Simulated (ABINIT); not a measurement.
# Beyond one shot: CsNbN2 (Fd-3m)

Wanted: G0W0 and self-consistent gaps of CsNbN2 (Fd-3m), with the cost of the cycles.

Main program and level: ABINIT 10.8.3; PBEsol and many-body steps on it, plane waves.

## (1) The starting structure

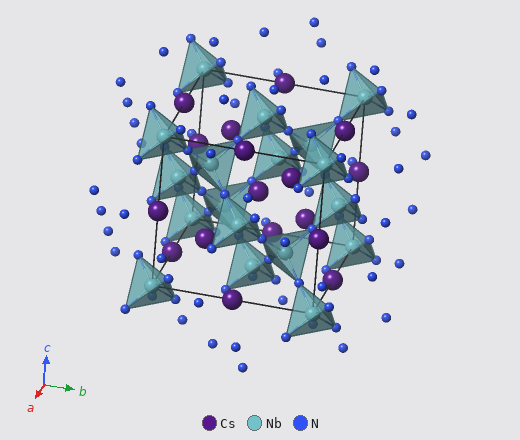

The starting structure, seen from a free direction (caesium purple, niobium teal, nitrogen blue). This picture shows the conventional cell, with its axes. Some periodic images of atoms are drawn too.

The cell and positions are those that the Materials Project relaxed with its own functionals (PBE, PBE+U or r2SCAN), kept fixed. Spin-orbit coupling is left out unless a step names it.

## (2) Empty states on the mesh, 2×2×2 mesh, 275 bands

This step: ABINIT 10.8.3; DFT, PBEsol, plane waves, norm-conserving pseudopotentials.

The sums over transitions need many empty states on a uniform mesh; this step solves for them.

run.abi

```
acell 3*1.0 Angstrom
rprim 
  -0.000000000000 4.481159291200 4.481159291200
  4.481159291200 -0.000000000000 4.481159291200
  4.481159291200 4.481159291200 -0.000000000000
ntypat 3
znucl 55 41 7
natom 8
typat 1 1 2 2 3 3 3 3
xred 
  0.250000000000 0.250000000000 0.250000000000
  0.000000000000 -0.000000000000 0.000000000000
  0.750000000000 0.750000000000 0.750000000000
  0.500000000000 0.500000000000 0.500000000000
  0.625000000000 0.625000000000 0.625000000000
  0.125000000000 0.625000000000 0.625000000000
  0.625000000000 0.125000000000 0.625000000000
  0.625000000000 0.625000000000 0.125000000000
pp_dirpath "pseudos"
pseudos "Cs.upf, Nb.upf, N.upf"
ecut 37
ngkpt 2 2 2
nshiftk 1
shiftk 0 0 0
kptopt 1
chksymbreak 0
iscf -2
irdden 1
istwfk *1
nband 275
nbdbuf 24
tolwfr 1e-09
nstep 60
prtvol 0
indata_prefix "in"
outdata_prefix "out"
tmpdata_prefix "tmp"
```

Run with:

```sh
OMP_NUM_THREADS=1 mpirun -n 3 abinit run.abi > log
```

Numbers of over 12 decimals in the logs are rounded to 6 here.

What it wrote:

```text
.Version 10.8.3 of ABINIT. v10.8.2 released Aug 2026.

 Symmetries : space group Fd -3 m (#227); Bravais cF (face-center cubic)
[... echo of the input left out ...]
== DATASET  1 ==================================================================
-   mpi_nproc: 3, omp_nthreads: 1 (-1 if OMP is not activated)

--- !DatasetInfo
iteration_state: {dtset: 1, }
dimensions: {natom: 8, nkpt: 3, mband: 275, nsppol: 1, nspinor: 1, nspden: 1, mpw: 13107, }
cutoff_energies: {ecut:  37.0, pawecutdg:  -1.0, }
[...]
2.29059    2.30064    2.30064    2.30064    2.31342    2.31342    2.33146    2.33146
   2.33147    2.37296    2.37326    2.37416    2.37641    2.37678    2.37803    2.38176
   2.38199    2.38279    2.38352
 prteigrs : prtvol=0 or 1, do not print more k-points.

== END DATASET(S) ==============================================================
================================================================================

 -outvars: echo values of variables after computation  --------
            nband         275
             nkpt           3
          spgroup         227
 [... the other variables as echoed above ...]

 Calculation completed.
```

It took 4.4 min on 3 MPI ranks of Arm Neoverse V1, shared host; peak memory 0.52 GiB; 13 min of CPU time.

Numbers from this step:

```
gap                                                           : 1.589 eV
k of the valence top                                          : 0.5, 0, 0
k of the conduction bottom                                    : 0, 0, 0
least direct gap                                              : 1.602 eV
k points computed                                             : 3
lowest point of the top converged band, above the valence top : 55.3820 eV
```

On this mesh the gap is 1.589 eV.

The density comes from a self-consistent run that is not shown.

## (3) Screening, 2×2×2 mesh, 251 bands, screening to 130.6 eV

The RPA dielectric matrix is built and inverted for each q.

This step: RPA screening on PBEsol, plane waves, norm-conserving pseudopotentials.

Edit run.abi of step 2 so:

```diff
@@ -26,10 +26,11 @@
 chksymbreak 0
-iscf -2
-irdden 1
 istwfk *1
-nband 275
-nbdbuf 24
-tolwfr 1e-09
-nstep 60
-prtvol 0
+occopt 1
+irdwfk 1
+optdriver 3
+nband 251
+ecuteps 4.8
+inclvkb 2
+awtr 1
+symchi 1
 indata_prefix "in"
```

Run with:

```sh
OMP_NUM_THREADS=1 mpirun -n 4 abinit run.abi > log
```

What it wrote:

```text
.Version 10.8.3 of ABINIT. v10.8.2 released Aug 2026.

 Symmetries : space group Fd -3 m (#227); Bravais cF (face-center cubic)
[... echo of the input left out ...]
== DATASET  1 ==================================================================
-   mpi_nproc: 4, omp_nthreads: 1 (-1 if OMP is not activated)

--- !DatasetInfo
iteration_state: {dtset: 1, }
dimensions: {natom: 8, nkpt: 3, mband: 251, nsppol: 1, nspinor: 1, nspden: 1, mpw: 13107, }
cutoff_energies: {ecut:  37.0, pawecutdg:  -1.0, }
electrons: {nelect:   6.40000000E+01, charge:   0.00000000E+00, occopt:   1.00000000E+00, tsmear:   1.00000000E-02, }

 SCREENING: Calculation of the susceptibility and dielectric matrices

 Based on a program developped by R.W. Godby, V. Olevano, G. Onida, and L. Reining.
 Incorporated in ABINIT by V. Olevano, G.-M. Rignanese, and M. Torrent.
.Using double precision arithmetic ; gwpc =  8

[... cell and pseudopotentials left out ...]
--------------------------------------------------------------------------------

 ==== K-mesh for the wavefunctions ====
 Number of points in the irreducible wedge :     3
[... list of points left out ...]
 Together with 48 symmetry operations and time-reversal symmetry
 yields     8 points in the full Brillouin Zone.

 ==== Q-mesh for the screening function ====
 Number of points in the irreducible wedge :     3
[... list of points left out ...]
 Together with 48 symmetry operations and time-reversal symmetry
 yields     8 points in the full Brillouin Zone.

 setmesh: FFT mesh size selected  =    48x   48x   48
          total number of points  =       110592

 vcoul_init : cutoff-mode = AUXILIARY_FUNCTION
 q-points for optical limit:   1
     1)      0.000010    0.000020    0.000030

- screening: taking advantage of time-reversal symmetry
- Maximum band index for partially occupied states nbvw = 32
- Remaining bands to be divided among processors   nbcw = 219
- Number of bands treated by each node ~54

 Number of electrons calculated from density =   64.0000; Expected =   64.0000
 average of density, n =  0.052697
 r_s =    1.6547
 omega_plasma =   22.1435 [eV]

 calculating chi0 at frequencies [eV] :
  1    0.000000E+00    0.000000E+00
  2    0.000000E+00    2.214352E+01

--------------------------------------------------------------------------------
  q-point number  1        q = ( 0.000000, 0.000000, 0.000000) [r.l.u.]
--------------------------------------------------------------------------------
[... chi0 elements left out ...]
 For q-point:  0.000010 0.000020 0.000030
  dielectric constant =  13.5244
  dielectric constant without local fields =  14.7400

  Average fulfillment of the sum rule on Im[epsilon] for q-point    1 :     74.37  [%]
[... wings left out ...]
  q-point number  2        q = ( 0.500000, 0.000000, 0.000000) [r.l.u.]
--------------------------------------------------------------------------------
[... chi0 elements left out ...]
  Average fulfillment of the sum rule on Im[epsilon] for q-point    2 :     79.30  [%]

 [... 1 further q-points ...]
```

The job ended after 2.2 min (4 MPI ranks; peak memory 3.3 GiB; 8.8 min of CPU time).

This step gave:

| Quantity | Value |
| --- | --- |
| ε∞ with local fields, on this mesh, along the program's q direction | 13.52 |
| the same without local fields | 14.74 |
| plasma frequency | 22.14 eV |
| plane waves in the screening matrix | 609 |

Local fields lower ε∞ by 8 %. On a Γ-centred mesh this coarse the value itself is usually too large, while a short band sum pulls it down.

## (4) G0W0

The self-energy is evaluated for the states that the input lists, and the levels follow from it, in one-shot runs by the linearised quasiparticle equation.

This step: G0W0 on PBEsol, plane waves, norm-conserving pseudopotentials.

Edit run.abi of step 3 so:

```diff
@@ -29,8 +29,17 @@
 irdwfk 1
-optdriver 3
+optdriver 4
 nband 251
+gwcalctyp 0
+ecutsigx 37
+symsigma 1
+nkptgw 2
+kptgw 
+  0.5000000000 0.0000000000 0.0000000000
+  0.0000000000 0.0000000000 0.0000000000
+bdgw 
+  30 34
+  30 34
 ecuteps 4.8
-inclvkb 2
-awtr 1
-symchi 1
+irdscr 1
+ppmodel 1
 indata_prefix "in"
```

What it wrote:

```text
.Version 10.8.3 of ABINIT. v10.8.2 released Aug 2026.

 Symmetries : space group Fd -3 m (#227); Bravais cF (face-center cubic)
[... echo of the input left out ...]
== DATASET  1 ==================================================================
-   mpi_nproc: 4, omp_nthreads: 1 (-1 if OMP is not activated)

--- !DatasetInfo
iteration_state: {dtset: 1, }
dimensions: {natom: 8, nkpt: 3, mband: 251, nsppol: 1, nspinor: 1, nspden: 1, mpw: 13107, }
cutoff_energies: {ecut:  37.0, pawecutdg:  -1.0, }
electrons: {nelect:   6.40000000E+01, charge:   0.00000000E+00, occopt:   1.00000000E+00, tsmear:   1.00000000E-02, }

 SIGMA: Calculation of the GW corrections

 Based on a program developped by R.W. Godby, V. Olevano, G. Onida, and L. Reining.
 Incorporated in ABINIT by V. Olevano, G.-M. Rignanese, and M. Torrent.
.Using double precision arithmetic ; gwpc =  8

[... cell and pseudopotentials left out ...]
--------------------------------------------------------------------------------

 ==== K-mesh for the wavefunctions ====
 Number of points in the irreducible wedge :     3
[... list of points left out ...]
 Together with 48 symmetry operations and time-reversal symmetry
 yields     8 points in the full Brillouin Zone.

 ==== Q-mesh for screening function ====
 Number of points in the irreducible wedge :     3
[... list of points left out ...]
 Together with 48 symmetry operations and time-reversal symmetry
 yields     8 points in the full Brillouin Zone.

 vcoul_init : cutoff-mode = AUXILIARY_FUNCTION
 q-points for optical limit:   1
     1)      0.000010    0.000020    0.000030
 setmesh: FFT mesh size selected  =    72x   72x   72
          total number of points  =       373248

 Number of electrons calculated from density =   64.0000; Expected =   64.0000
 average of density, n =  0.052697
 r_s =    1.6547
 omega_plasma =   22.1435 [eV]

 === KS Band Gaps ===
  >>>> For spin  1
   Minimum direct gap =   1.6023 [eV], located at k-point      :   0.0000  0.0000  0.0000
   Fundamental gap    =   1.5889 [eV], Top of valence bands at :   0.5000  0.0000  0.0000
                                       Bottom of conduction at :   0.0000  0.0000  0.0000
 SIGMA fundamental parameters:
 PLASMON POLE MODEL  1
 number of plane-waves for SigmaX                13107
 number of plane-waves for SigmaC and W            609
 number of plane-waves for wavefunctions         13107
 number of bands                                   251
 number of independent spin polarizations            1
 number of spinorial components                      1
 number of k-points in IBZ                           3
 number of q-points in IBZ                           3
 number of symmetry operations                      48
 number of k-points in BZ                            8
 number of q-points in BZ                            8
 number of frequencies for dSigma/dE                 9
 frequency step for dSigma/dE [eV]                0.25
 number of omega for Sigma on real axis              0
 max omega for Sigma on real axis  [eV]           0.00
 zcut for avoiding poles [eV]                     0.10

 EPSILON^-1 parameters (SCR file):
 dimension of the eps^-1 matrix on file            609
 dimension of the eps^-1 matrix used               609
 number of plane-waves for wavefunctions         13107
 number of bands                                   251
 number of q-points in IBZ                           3
 number of frequencies                               2
 number of real frequencies                          1
 number of imag frequencies                          1

 matrix elements of self-energy operator (all in [eV])

 Perturbative Calculation

--- !SelfEnergy_ee
iteration_state: {dtset: 1, }
kpoint     : [   0.500,    0.000,    0.000, ]
spin       : 1
KS_gap     :    2.084
QP_gap     :    2.815
Delta_QP_KS:    0.731
data: !SigmaeeData |
     Band     E0 <VxcDFT>   SigX SigC(E0)      Z dSigC/dE  Sig(E)    E-E0       E
       30   4.094 -14.960 -17.906   3.176   0.760  -0.317 -14.785   0.174   4.268
       31   4.094 -14.960 -17.906   3.176   0.760  -0.317 -14.785   0.174   4.268
       32   4.981 -16.049 -18.663   3.067   0.752  -0.329 -15.708   0.340   5.322
       33   7.065 -14.842  -9.572  -3.920   0.794  -0.260 -13.770   1.071   8.136
       34   7.065 -14.842  -9.572  -3.920   0.794  -0.260 -13.770   1.071   8.136

--- !SelfEnergy_ee
iteration_state: {dtset: 1, }
kpoint     : [   0.000,    0.000,    0.000, ]
spin       : 1
KS_gap     :    1.602
QP_gap     :    2.414
Delta_QP_KS:    0.812
data: !SigmaeeData |
     Band     E0 <VxcDFT>   SigX SigC(E0)      Z dSigC/dE  Sig(E)    E-E0       E
       30   4.968 -16.009 -18.622   3.062   0.752  -0.329 -15.671   0.338   5.306
       31   4.968 -16.009 -18.622   3.062   0.752  -0.329 -15.671   0.338   5.306
       32   4.968 -16.009 -18.622   3.062   0.752  -0.329 -15.671   0.338   5.306
       33   6.570 -15.604 -10.197  -3.950   0.789  -0.267 -14.454   1.150   7.720
       34   6.570 -15.604 -10.197  -3.950   0.789  -0.267 -14.454   1.150   7.720

== END DATASET(S) ==============================================================
================================================================================

 -outvars: echo values of variables after computation  --------
           etotal      0.0000000000E+00
            nband         251
             nkpt           3
          spgroup         227
 [... the other variables as echoed above ...]

 Calculation completed.
```

Wall time 48 s (4 MPI ranks); peak memory 2.5 GiB; 3.2 min of CPU time.

Numbers from this step:

* G0W0 gap on the points computed: 2.398 eV
* starting gap on the mesh: 1.589 eV
* k of the valence top: 0.5, 0, 0
* k of the conduction bottom: 0, 0, 0
* Z at the valence top: 0.752
* Z at the conduction bottom: 0.789
* least direct G0W0 gap on the computed points: 2.414 eV

The gap on the mesh goes from 1.59 eV to 2.40 eV, a correction of +0.81 eV.

## (5) evGW0, cycle 1

This step: evGW0 on PBEsol, plane waves, norm-conserving pseudopotentials.

Edit run.abi of step 4 so:

```diff
@@ -31,12 +31,14 @@
 nband 251
-gwcalctyp 0
+gwcalctyp 10
 ecutsigx 37
 symsigma 1
-nkptgw 2
+nkptgw 3
 kptgw 
+  0.0000000000 0.0000000000 0.0000000000
   0.5000000000 0.0000000000 0.0000000000
-  0.0000000000 0.0000000000 0.0000000000
+  0.5000000000 0.5000000000 0.0000000000
 bdgw 
-  30 34
-  30 34
+  15 40
+  15 40
+  15 40
 ecuteps 4.8
```

What it wrote:

```text
.Version 10.8.3 of ABINIT. v10.8.2 released Aug 2026.

 Symmetries : space group Fd -3 m (#227); Bravais cF (face-center cubic)
[... echo of the input left out ...]
== DATASET  1 ==================================================================
-   mpi_nproc: 4, omp_nthreads: 1 (-1 if OMP is not activated)

--- !DatasetInfo
iteration_state: {dtset: 1, }
dimensions: {natom: 8, nkpt: 3, mband: 251, nsppol: 1, nspinor: 1, nspden: 1, mpw: 13107, }
cutoff_energies: {ecut:  37.0, pawecutdg:  -1.0, }
electrons: {nelect:   6.40000000E+01, charge:   0.00000000E+00, occopt:   1.00000000E+00, tsmear:   1.00000000E-02, }

 SIGMA: Calculation of the GW corrections

 Based on a program developped by R.W. Godby, V. Olevano, G. Onida, and L. Reining.
 Incorporated in ABINIT by V. Olevano, G.-M. Rignanese, and M. Torrent.
.Using double precision arithmetic ; gwpc =  8

[... cell and pseudopotentials left out ...]
--------------------------------------------------------------------------------

 ==== K-mesh for the wavefunctions ====
 Number of points in the irreducible wedge :     3
[... list of points left out ...]
 Together with 48 symmetry operations and time-reversal symmetry
 yields     8 points in the full Brillouin Zone.

 ==== Q-mesh for screening function ====
 Number of points in the irreducible wedge :     3
[... list of points left out ...]
 Together with 48 symmetry operations and time-reversal symmetry
 yields     8 points in the full Brillouin Zone.

 vcoul_init : cutoff-mode = AUXILIARY_FUNCTION
 q-points for optical limit:   1
     1)      0.000010    0.000020    0.000030
 setmesh: FFT mesh size selected  =    72x   72x   72
          total number of points  =       373248

 Number of electrons calculated from density =   64.0000; Expected =   64.0000
[...]
--- !SelfEnergy_ee
iteration_state: {dtset: 1, }
kpoint     : [   0.500,    0.000,    0.000, ]
spin       : 1
KS_gap     :    2.084
QP_gap     :    2.815
Delta_QP_KS:    0.731
data: !SigmaeeData |
     Band     E_DFT   <VxcDFT>   E(N-1)  <Hhartree>   SigX  SigC[E(N-1)]    Z     dSigC/dE  Sig[E(N)]  DeltaE  E(N)_pert E(N)_diago
[...]
--- !SelfEnergy_ee
iteration_state: {dtset: 1, }
kpoint     : [   0.500,    0.500,    0.000, ]
spin       : 1
KS_gap     :    3.215
QP_gap     :    4.007
Delta_QP_KS:    0.791
data: !SigmaeeData |
     Band     E_DFT   <VxcDFT>   E(N-1)  <Hhartree>   SigX  SigC[E(N-1)]    Z     dSigC/dE  Sig[E(N)]  DeltaE  E(N)_pert E(N)_diago
[...]
39     9.475   -16.742     9.475    26.217   -10.618    -4.444     0.768    -0.302   -15.451     1.291    10.766    11.156
       40     9.475   -16.742     9.475    26.217   -10.618    -4.444     0.768    -0.302   -15.451     1.291    10.766    11.156

 New Fermi energy :        2.473365E-01 Ha ,    6.730369E+00 eV

 === QP Band Gaps ===
  >>>> For spin  1
   Minimum direct gap =   2.6102 [eV], located at k-point      :   0.0000  0.0000  0.0000
   Fundamental gap    =   2.5932 [eV], Top of valence bands at :   0.5000  0.0000  0.0000
                                       Bottom of conduction at :   0.0000  0.0000  0.0000

 writing QP data on file : out_QPS

 Convergence of QP corrections
 >>>>> For spin  1 <<<<<
.  kptgw no:  1; Maximum DeltaE = (   0.000   0.000) for band index:  2
.  kptgw no:  2; Maximum DeltaE = (   0.128   0.000) for band index:  2
.  kptgw no:  3; Maximum DeltaE = (   0.182   0.000) for band index: 25

== END DATASET(S) ==============================================================
================================================================================

 -outvars: echo values of variables after computation  --------
           etotal      0.0000000000E+00
            nband         251
             nkpt           3
          spgroup         227
 [... the other variables as echoed above ...]

 Calculation completed.
```

It took 5.9 min on 4 MPI ranks; peak memory 4 GiB; 24 min of CPU time.

This step gave:

- quasiparticle gap on the points computed: 2.593 eV
- gap of the density functional on the mesh: 1.589 eV
- k of the valence top: 0.5, 0, 0
- k of the conduction bottom: 0, 0, 0
- Z at the valence top: 0.752
- Z at the conduction bottom: 0.789
- least direct quasiparticle gap on the computed points: 2.610 eV

Against G0W0 in ABINIT (2×2×2 mesh, 251 bands, screening to 130.6 eV, Godby-Needs plasmon pole), the gap moves by +0.195 eV. This first cycle still uses the starting levels; it takes the full correction, at all points of the mesh, and its linearised value is 2.398 eV.

## (6) evGW0, cycle 2

The corrected levels of the last cycle go back in.

Edit run.abi of step 5 so:

```diff
@@ -46,2 +46,3 @@
 ppmodel 1
+irdqps 1
 indata_prefix "in"
```

What it wrote:

```text
.Version 10.8.3 of ABINIT. v10.8.2 released Aug 2026.

 Symmetries : space group Fd -3 m (#227); Bravais cF (face-center cubic)
[... echo of the input left out ...]
== DATASET  1 ==================================================================
-   mpi_nproc: 4, omp_nthreads: 1 (-1 if OMP is not activated)

--- !DatasetInfo
iteration_state: {dtset: 1, }
dimensions: {natom: 8, nkpt: 3, mband: 251, nsppol: 1, nspinor: 1, nspden: 1, mpw: 13107, }
cutoff_energies: {ecut:  37.0, pawecutdg:  -1.0, }
[...]
Convergence of QP corrections
 >>>>> For spin  1 <<<<<
.  kptgw no:  1; Maximum DeltaE = (   0.077   0.002) for band index: 20
.  kptgw no:  2; Maximum DeltaE = (  -0.002   0.003) for band index: 23
.  kptgw no:  3; Maximum DeltaE = (   0.005   0.000) for band index: 25

== END DATASET(S) ==============================================================
================================================================================

 -outvars: echo values of variables after computation  --------
           etotal      0.0000000000E+00
            nband         251
             nkpt           3
          spgroup         227
 [... the other variables as echoed above ...]

 Calculation completed.
```

It took 5.9 min on 4 MPI ranks; peak memory 4 GiB.

Numbers from this step:

```yaml
quasiparticle_gap_on_the_points_computed: 2.494 eV
gap_of_the_density_functional_on_the_mesh: 1.589 eV
k_of_the_valence_top: 0.5, 0, 0
k_of_the_conduction_bottom: 0, 0, 0
least_direct_quasiparticle_gap_on_the_computed_points: 2.51 eV
```

Against the cycle before, the gap moves by −0.099 eV.

[end of part 1 of 2]

[Paths, hosts, dates, memory and timing lines, banners, echoed tables and standing remarks are left out of the program output.]

[Logs are printed without paths, hosts, clocks, repeated set-up lines and the standing remarks that a program may print on its own settings, such as how far it seeks lower states.]

[Runs of the session that timed out or met a known fault of the program may be left out.]

[Hosts, paths, dates, database ids (printed as entryN), source tags and the programs' standing remarks are cut or masked in the printed files.]

[G0W0 gaps are taken among the corrected bands and points alone; a level outside them can change the order at an edge.]

[Where the unnamed code stands beside ABINIT at settings called matched, ABINIT's density can come from a denser mesh and the files from another edition; pairs whose starting gaps differed by over 0.03 eV were left out, so agreement reads better than it is.]
